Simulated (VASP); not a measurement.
# LuP: what the fields show

```cif
data_structure
_symmetry_space_group_name_H-M 'P 1'
_symmetry_Int_Tables_number 1
_cell_length_a 5.5237
_cell_length_b 5.5237
_cell_length_c 5.5237
_cell_angle_alpha 90.000
_cell_angle_beta 90.000
_cell_angle_gamma 90.000
_cell_volume 168.54
loop_
_atom_site_label
_atom_site_type_symbol
_atom_site_fract_x
_atom_site_fract_y
_atom_site_fract_z
_atom_site_occupancy
Lu1 Lu 0.00000 0.00000 0.00000 1
Lu2 Lu 0.50000 0.50000 0.00000 1
Lu3 Lu 0.50000 0.00000 0.50000 1
Lu4 Lu 0.00000 0.50000 0.50000 1
P1 P 0.50000 0.00000 0.00000 1
P2 P 0.00000 0.50000 0.00000 1
P3 P 0.00000 0.00000 0.50000 1
P4 P 0.50000 0.50000 0.50000 1
```

Space group Fm-3m; a structure from a database of computed crystals, not necessarily the ambient phase.

The calculation used VASP 6.6.1, Kohn-Sham DFT of a periodic cell, PBE, VASP PAW PBE potentials, recommended.

Core electrons are frozen (PAW), and the valence fields are smoothed inside the atomic spheres.

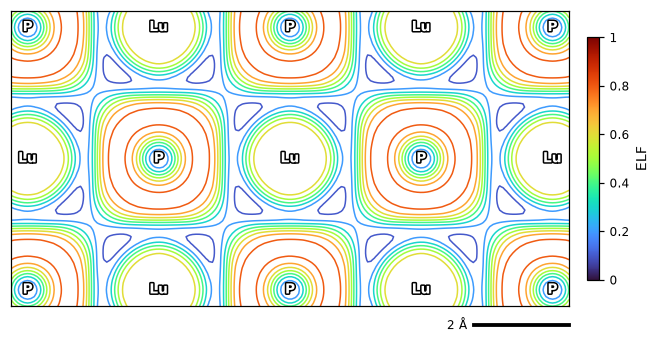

Figure 1. Electron localisation function on the (010) plane of the conventional cell.

Question: Describe what can be read from this map.

Answer: The section cuts through Lu and P sites.
Lu–P (2.76 Å): the ELF peaks at about 0.85 in the valence shell of P, 0.9 Å from its nucleus, and is about 0.35 at the midpoint.
The features right at Lu lie inside the PAW spheres, where the map follows smoothed inner orbitals and isn't to be read closely.

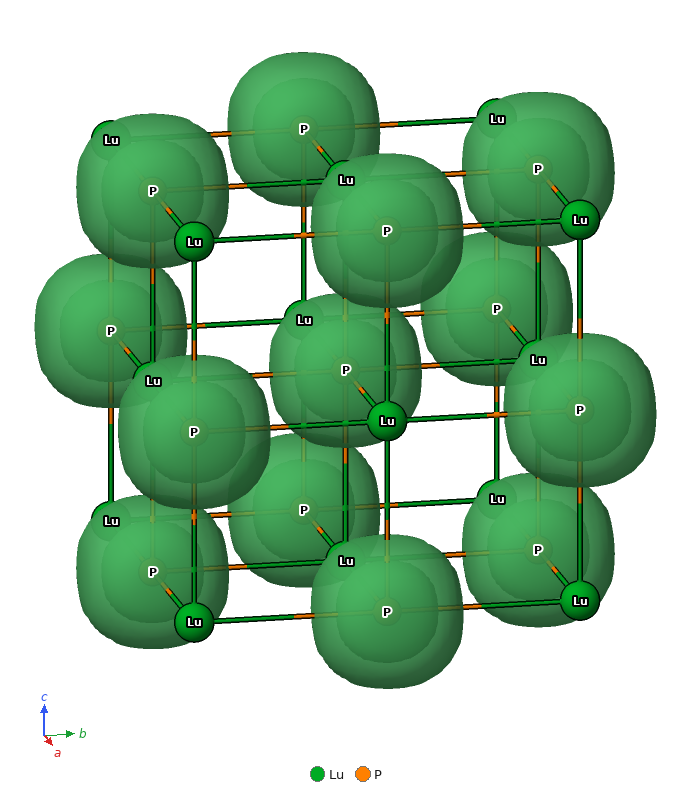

Figure 2. Isosurface of the electron localisation function at 0.8 (green), seen slightly off an axis. Core shells and regions of very low density are left out. Sticks mark near contacts.

Question: What do the ELF domains correspond to?

Answer: The ELF exceeds this value in four regions wrapped around P (the valence shell of each), counted in one cell of 8 atoms. Any copies at cell faces, edges or corners count once.

Timing: the PBE single point behind this (2 atoms in its input) needed 19 s of wall time on one MPI rank of Intel Xeon 6975P-C (Granite Rapids). Launch command: `mpirun -np 1 vasp_std > vasp.out`. The host was shared with other jobs, which can slow a run.
